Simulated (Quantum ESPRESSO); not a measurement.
# How the atoms sit in AgCl

AgCl (space group Fm3̄m, No. 225), a = 5.609 Å. This is the relaxed structure, by PBE in Quantum ESPRESSO.

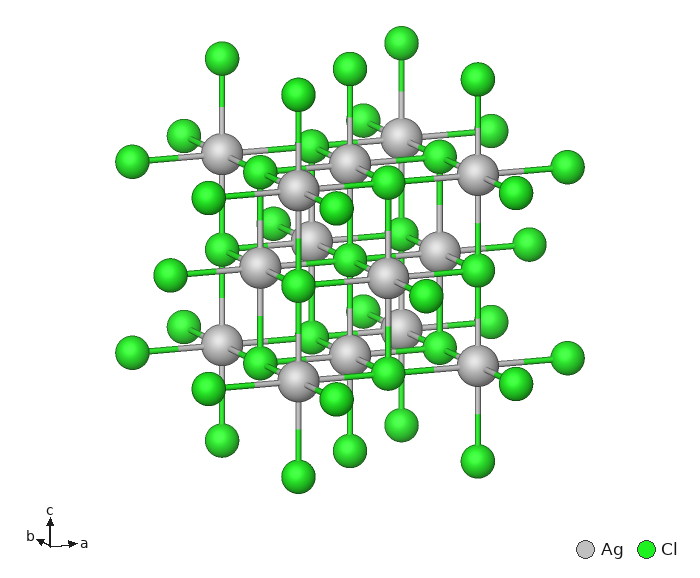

Atoms beyond the cell are drawn where they complete the neighbours of those inside.

Each Ag has six Cl neighbours, 2.80 Å away, at the corners of a regular octahedron. The AgCl₆ octahedra share edges and corners with one another. Each Cl is bound to six Ag. The bonds link all atoms into one three-dimensional net.

With 4 formula units in a cell of 176.5 Å³ the density is 5.39 g/cm³.

Measured cost: 16 s on 8 MPI ranks of Arm Neoverse V1, shared host (Quantum ESPRESSO's pw.x, cell relaxation, PBE, AgCl, 2 atoms, k-mesh 6×6×6, cutoff 884.4 eV).

[This study's Quantum ESPRESSO runs used version 7.5.]
